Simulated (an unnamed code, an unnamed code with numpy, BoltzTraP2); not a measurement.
# BP: polar coupling, polarons and model mobilities

Estimate the carrier mobilities of BP from masses, dielectric constants, phonons and deformation potentials.

Program: the unnamed code. Level of theory: DFT LDA, scalar-relativistic, plane waves, PAW. Results are calculated unless marked as measured.

Experimental background.

“Boron phosphide under pressure: in situ study by Raman scattering and X-ray diffraction” (2015, arxiv:1505.05714) reports for BP, zinc blende, by Raman scattering, 514.5 nm, backscattering (synthetic BP; powder or crystal not specified, 300 K): Raman mode (TO at Gamma (T2), ambient spectrum) 794 cm⁻¹ [very weak band; the pressure fit in the same paper quotes about 797 cm-1].

Most raw output is cut from this account.

## 1. Set-up

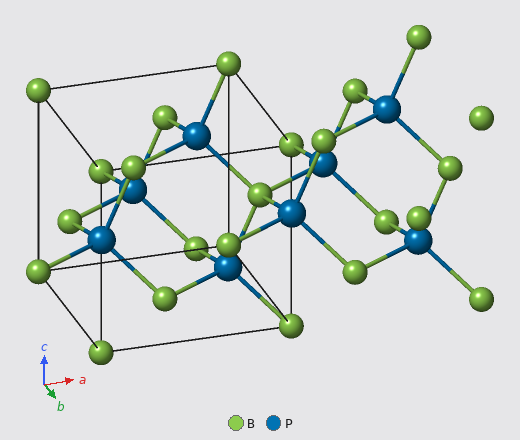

The cell as given, from a free direction (boron green, phosphorus blue). 2×1×1 cells are drawn. This picture shows the conventional cell, with its axes. Bonds to atoms that aren't drawn are left out. Some periodic images of atoms are drawn too.

## 2. The cell as tabulated

The cell keeps its given size, so that the results do not carry the functional's error in volume. Symmetry or small forces leave the ions in place.

File input.yaml:

```yaml
crystal:
  lattice:
    - [0.0, 2.269, 2.269]
    - [2.269, 0.0, 2.269]
    - [2.269, 2.269, 0.0]
  atoms:
    - { symbol: B, position: [0.0, 0.0, 0.0] }
    - { symbol: P, position: [0.75, 0.75, 0.75] }
kpoints:
  mp_grid: { grid: [10, 10, 10] }
hamiltonian:
  xc: lda
scf:
  occupations: { method: gaussian, width: 0.02 }
output:
  forces: true
  stress: true
  eigenvalues: true
  populations: true
  write_density: true
  write_potential: true
  elf: true
  volumetric_format: npy
```

The run is started by

```
> dft run input.yaml --threads 2 --pin off --max-ram 5120MiB --backend cpu --events-out ev --progress --plain --runs-dir out
```

It took 1.1 s on 2 threads of Arm Neoverse V1, shared host; peak memory 0.27 GiB.

Numbers from this step:

| Item | Value |
| --- | --- |
| free energy | -876.6255 eV |
| pressure | -5.226 GPa |
| energy per atom | -438.3128 eV |
| volume per atom | 11.68 Å³ |
| VBM k | 0, 0, 0 |
| CBM k | 0, 0.4, 0.4 |
| gap on the ground-state mesh | 1.187 eV |
| direct gap on the ground-state mesh | 3.376 eV |

At this level the gap is 1.19 eV on the k-mesh of the self-consistent run, which can miss the band edges.

## 3. Effective masses

Central differences along 13 directions give the curvature at each extremum. Two step lengths are used, which the caption names.

input.yaml, the sections that differ from step 2:

```yaml
scf:
  occupations: { method: gaussian, width: 0.01 }
  n_extra_bands: 8
output:
  eigenvalues: true
  eigenstates:
    kpoints:
      - [0.0, 0.41258618, 0.41258618]
      - [0.0, 0.415475161, 0.415475161]
      - [0.002888981, 0.41258618, 0.415475161]
      - [0.002888981, 0.415475161, 0.41258618]
      - [0.002042818, 0.414628998, 0.416671815]
      - [-0.002042818, 0.414628998, 0.41258618]
      - [0.002042818, 0.416671815, 0.414628998]
      - [-0.002042818, 0.41258618, 0.414628998]
      [... 98 more points cut here ...]
checkpoint:
  read: start.run
  write: ck
  compress: false
  write_wavefunctions: false
  write_every: 100000
# crystal, kpoints, hamiltonian: as in step 2
```

It took 2.1 s on 2 threads; peak memory 0.26 GiB; 4 s of CPU time.

Numbers from this step:

| Property | Result |
| --- | --- |
| gap | 1.183 eV |
| least direct gap at the extrema | 3.376 eV |

Principal masses from central differences at 0.008 and 0.03 1/Å; none where several bands meet, where no mass tensor could be fitted or where the gap at the point is too small for a parabola. Band extrema:

```
      band     point  k1      k2      k3  valleys in the zone  degeneracy  E - E_VBM (eV)  direct gap there (eV)  m1 (m_e)  m2 (m_e)  m3 (m_e)  DOS mass of one valley (m_e)  conductivity mass (m_e)  non-parabolicity (1/eV)
conduction  Γ-X 0.83   0  0.4126  0.4126                    6           1           1.183                  5.115     0.225     0.225      1.23                         0.396                    0.309                        -
   valence         Γ   0       0       0                    1           3               0                  3.376         -         -         -                             -                        -                        -
```

The refined gap is 1.183 eV, 4 meV under the value on the ground-state mesh, which misses an extremum. The valence top is threefold here, which spin–orbit coupling would split.

## 4. Deformation potentials

Levels of different cells share no zero. Differences between bands need none; single edges are taken against the potential at the nuclei.

This step: DFT LDA, scalar-relativistic, plane waves, PAW (unnamed code with numpy post-processing).

This step gave:

| Property | Result |
| --- | --- |
| bulk modulus | 155.8 GPa |
| conduction volume potential | 2.936 eV, from the electrostatic potential at the nuclei |
| valence volume potential | 1.728 eV, from the electrostatic potential at the nuclei |
| C11 | 333.6 GPa |
| C12 | 66.9 GPa |
| C44 | 183.2 GPa |
| shear deformation potential b | -3.246 eV (Bir-Pikus, valence band at Γ) |
| shear deformation potential d | -4.641 eV (Bir-Pikus, valence band at Γ) |
| Ξu of the Δ valleys | 12.84 eV, Herring-Vogt Xi_u of that conduction valley |
| volume deformation potential of the gap | 1.208 eV, dE_gap/dlnV |
| pressure coefficient of the gap | -7.8 meV/GPa |

Central differences at +-0.005; hydro per unit volume strain; trig: xy = yz = xz; mean over a degenerate set; potential at the nuclei: smooth potential under a Gaussian of 0.2 Å, mean over atoms; neither reference gives absolute potentials. Deformation, by row:

```
strain        band     point  kx (Å⁻¹)  ky (Å⁻¹)  kz (Å⁻¹)  dE/d(strain), from the electrostatic potential at the nuclei (eV)  the same from the deepest semicore band (eV)  lowest branch less the mean (eV)  highest branch less the mean (eV)
 hydro  conduction  Γ-X 0.83     1.143         0         0                                                              2.936                                             -                                 -                                  -
 hydro     valence         Γ         0         0         0                                                              1.728                                             -                                 0                                  0
    zz  conduction  Γ-X 0.83     1.143         0         0                                                             -1.333                                             -                                 -                                  -
    zz  conduction  Γ-X 0.83         0         0     1.143                                                               11.5                                             -                                 -                                  -
    zz     valence         Γ         0         0         0                                                              1.736                                             -                            -6.492                              3.246
  trig  conduction  Γ-X 0.83     1.143         0         0                                                              0.057                                             -                                 -                                  -
  trig     valence         Γ         0         0         0                                                              0.001                                             -                            -16.08                              8.039
```

One per cent more volume, by uniform scaling, moves the gap of 1.18 eV by +12 meV.

## 5. Linear response at Γ

The response to fields and displacements at Γ gives ε∞, the Born charges and the optical modes.

This step: DFT LDA, scalar-relativistic, plane waves, PAW (unnamed code).

input.yaml, the sections that differ from step 3:

```yaml
scf:
  occupations: { method: fixed }
output:
  eigenvalues: true
phonons:
  method: dfpt
  dielectric: true
  rigid_motions: translations
# crystal, kpoints, hamiltonian: as in step 3
# checkpoint: removed
```

Run time: 14 s. Hardware: 2 threads; peak memory 0.43 GiB; 27 s of CPU time.

This step gave:

- Γ frequencies: 0, 0, 0, 794.9, 794.9, 794.9 cm⁻¹ (negative: imaginary), no LO-TO term
- point group: -43m

ε∞:

```
9.20 0.00 0.00
0.00 9.20 0.00
0.00 0.00 9.20
```

ε₀ (ions relaxed, fixed cell):

```
9.32 0.00 0.00
0.00 9.32 0.00
0.00 0.00 9.32
```

Born charge (rows field, columns displacement) (e), principal values of the symmetric part by kind of site:

```
atom  atoms with these values      low   middle     high     mean
  B1                        1  -0.5377  -0.5377  -0.5377  -0.5377
  P2                        1   0.5377   0.5377   0.5377   0.5377
```

In full for B1:

```
-0.5377  0.0000  0.0000
 0.0000 -0.5377  0.0000
 0.0000  0.0000 -0.5377
```

Transverse modes. Lines of the infrared spectrum (strongest = 100):

```
position (cm⁻¹)  label  IR intensity ((D/A)^2/amu), degenerate modes summed, relative
            795     T2                                                            100
```

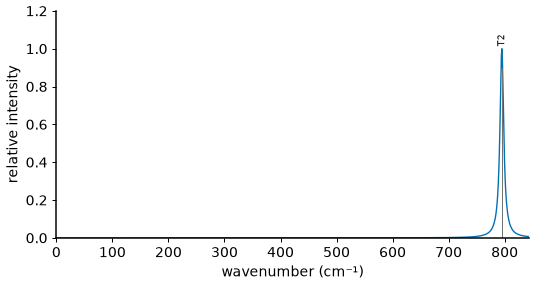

The infrared spectrum, broadened with Lorentzians of width 8 cm⁻¹; bars mark the lines.

No LO-TO term; unit eigenvectors of the mass-weighted matrix. The modes at Γ (shares of kinetic energy by element, %):

```
mode  frequency (cm⁻¹)  symmetry  B %  P %
   1               0.0        T2   26   74
   2               0.0        T2   26   74
   3               0.0        T2   26   74
   4             794.9        T2   74   26
   5             794.9        T2   74   26
   6             794.9        T2   74   26
```

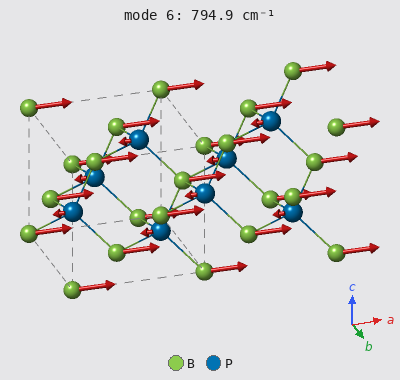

Displacement patterns of mode 6 at Γ; arrows are exaggerated. Bonds to atoms that aren't drawn are left out. 2×1×1 conventional cells are drawn. Some periodic images of atoms are drawn too.

The ions add only 0.12 to the dielectric constant, as the Born charges are small.

## 6. Polaron and mobility models

The masses and dielectric data now enter closed formulas: Feynman's polaron for polar coupling, and, with the potentials and the stiffness, relaxation times for acoustic, polar and impurity scattering.

This step: DFT LDA, scalar-relativistic, plane waves, PAW (unnamed code with numpy post-processing).

Numbers from this step:

```yaml
electron_hydrogenic_level: 48.4 meV, effective-mass donor or acceptor, conductivity mass and static constant
electron_bohr_radius: 16 Å
hole_hydrogenic_level: 53.2 meV, effective-mass donor or acceptor, conductivity mass and static constant
hole_bohr_radius: 14.5 Å
froehlich_estimate_of_the_gap_shift: -2.2 meV, zero-point, weak-coupling estimate
wannier_exciton_binding: 26, 25.3 meV, with eps_inf and with eps_static
```

Parabolic valleys; elastic rates added, polar scattering with in-scattering (Rode's ladder). Holes at 300 K, model:

```
n = N_ionised (cm^-3)  mobility (cm²/Vs)  |S| (uV/K)  conductivity (S/cm)  power factor (uW/cm K²)
              1.00e15              24300        1067                  3.9                     4.44
              1.00e16              12300         894                 19.7                     15.7
              1.00e17               3420         728                 54.7                       29
              1.00e18                826         562                  132                     41.8
              1.00e19                283         359                  453                     58.3
              1.00e20                162         147                 2600                     56.2
```

Isotropic Froehlich model, one effective LO mode; binding, v, w, mass and radius near 0 K, while the mobility takes v and w at 300 K. Polarons, by row:

```
 carrier  Froehlich alpha  alpha hw (meV)  Feynman binding energy (meV)     v     w  model mass v²/w² (band masses)  radius (Å)  Hellwarth mobility at 300 K (cm²/Vs)
electron           0.0103            1.03                          1.03  2.95  2.95                               1         250                                 27600
    hole           0.0117            1.16                          1.16  2.95  2.95                               1         208                                 22200
```

300 K, model. Mobility, hole, mobility against carriers:

```
carriers (cm^-3)  mobility, hole, mobility (cm²/Vs)
          1.0e15                              24300
          1.0e16                              12300
          1.0e17                               3420
          1.0e18                                826
          1.0e19                                283
          1.0e20                                162
```

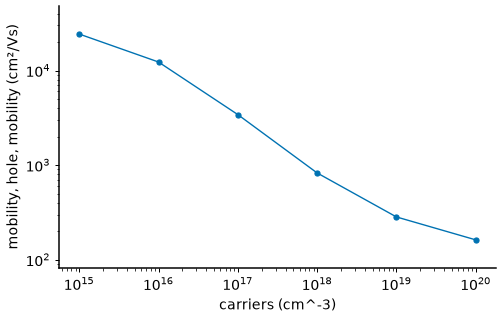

Mobility, hole, mobility against carriers.

Models at n = N_ionised = 1e16 cm^-3; no intervalley or optical deformation scattering. Table of electron mobility, Hellwarth polaron by temperature:

```
temperature (K)  electron mobility, Hellwarth polaron (cm²/Vs)
            100                                          2.2e7
            150                                          7.0e5
            200                                          1.3e5
            300                                          27600
            400                                          13000
            500                                           8410
            700                                           5110
```

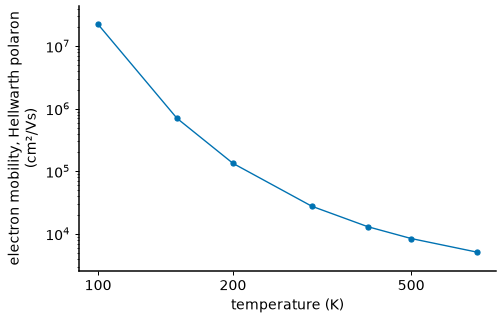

Electron mobility, Hellwarth polaron against temperature.

Models at n = N_ionised = 1e16 cm^-3; no intervalley or optical deformation scattering. Hole mobility against temperature; values in cm²/Vs:

```
temperature (K)  Hellwarth polaron  acoustic  polar optical  impurity  total
            100              1.8e7     3.2e5          1.6e8     10800   9930
            150              5.6e5     1.8e5          3.7e6     17300  13600
            200              1.1e5     1.2e5          5.4e5     24400  14900
            300              22200     62500          74000     40100  12300
            400              10500     40600          25300     57500   8600
            500               6770     29000          12800     76200   6120
            700               4110     17500           5740     1.2e5   3650
```

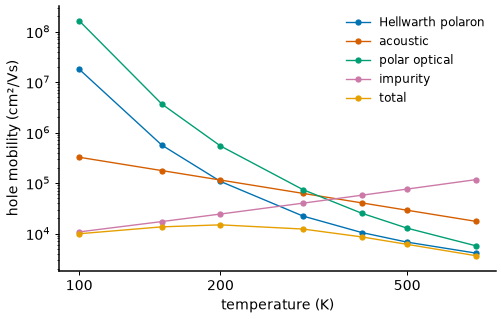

Hole mobility against temperature.

Formulas: α = (e²/4πε₀ħ)(1/ε∞ − 1/ε₀)√(m/2ħω) with the density-of-states mass of one valley; Feynman's variational v and w at temperature (Ōsaka), with Hellwarth's mobility on the conductivity mass; acoustic rate ∝ D² kT g(E)/C; Brooks–Herring impurities; elastic rates added at each energy, and the polar term solved with its in-scattering on Rode's ladder of energies E ± ħω; hydrogenic level 13.6 eV · m/ε₀² on the conductivity mass. The relaxation-time rows were computed again from the same inputs, since a first pass had left out the in-scattering and read low.

The models took:

| Quantity | Value |
| --- | --- |
| masses from | DFT LDA, scalar-relativistic, plane waves, PAW  |
| coupling from | DFT LDA, scalar-relativistic, plane waves, PAW  |
| high-frequency dielectric tensor | 9.197  |
| static dielectric tensor | 9.317  |
| LO energy | 99.19 meV, effective (Hellwarth-Biaggio B) |
| longitudinal modulus | 373.4 GPa |
| potential reference | electrostatic potential at the nuclei  |
| electron DOS mass | 0.396 m_e, one valley and band |
| electron conductivity mass | 0.309 m_e |
| electron valleys or bands | 6  |
| hole DOS mass | 0.505 m_e, one valley and band |
| hole conductivity mass | 0.34 m_e |
| hole valleys or bands | 3  |
| hole deformation potential | 1.73 eV (0.5 at least) |

## 7. Summary of results

```
electron polaron                       : α = 0.0103, binding 1.03 meV, Hellwarth mobility (polar modes) 27600 cm²/Vs at 300 K
hole polaron                           : α = 0.0117, binding 1.16 meV, Hellwarth mobility (polar modes) 22200 cm²/Vs at 300 K
hole mobility, model, 300 K, 1e17 cm⁻³ : 3420 cm²/Vs
electron hydrogenic level              : 48.4 meV, effective-mass donor or acceptor, conductivity mass and static constant
electron bohr radius                   : 16 Å
hole hydrogenic level                  : 53.2 meV, effective-mass donor or acceptor, conductivity mass and static constant
hole bohr radius                       : 14.5 Å
Fröhlich estimate of the gap shift     : -2.2 meV, zero-point, weak-coupling estimate
Wannier exciton binding                : 26, 25.3 meV, with eps_inf and with eps_static
```

The relaxation-time mobilities include in-scattering, computed again from the inputs after a first pass without it. Both carriers couple weakly to the polar modes (α under 1), and a band picture holds. No relaxation-time mobility is given for the electron: the model takes no shear part into its acoustic potential for this edge. Two models stand side by side: the polaron model dresses the carrier and counts polar modes alone, while the relaxation-time model keeps the bare mass and adds acoustic and impurity scattering, so their mobilities need not agree. Hellwarth's formula also reads low where kT is well under the phonon energy, by about 3kT/2ħω. For holes at 300 K and 1e16 cm⁻³ the impurity scattering limits the model's mobility. These are closed-form models on parabolic, isotropic bands, good for trends. They leave out intervalley, optical deformation and piezoelectric scattering, so where polar coupling is weak the mobilities can be several times too high, for holes up to ten times. Semilocal functionals usually give gaps that are too small, and light masses that are too light along with them. The cell is held at the given size, where this functional leaves a pressure of -5.2 GPa; gaps, masses and elastic constants belong to that cell. Without spin–orbit coupling the valence top is threefold; the coupling would split off one band and change the heavy-hole masses.

Comparison with the measured values:

```
                                      quantity  measured           LDA
Raman mode, TO at Gamma (T2), ambient … (cm⁻¹)       794  795 (+0.1 %)
```

Measured values from arxiv:1505.05714 (2015).

Verdict: The Raman mode is off by +0.1 %: good agreement. The grades are ours: good and fair within 3 and 7 % for the Raman mode. Zero-point motion and thermal motion (measured at up to 300 K) are not in the computed Raman mode.

[Launcher and loader lines and one remark on files are left out of these logs.]

[Logs are printed without paths, hosts, clocks, repeated set-up lines and the standing remarks that a program may print on its own settings, such as how far it seeks lower states.]

[Hosts, paths, dates, database ids (printed as entryN), source tags and the programs' standing remarks are cut or masked in the printed files.]
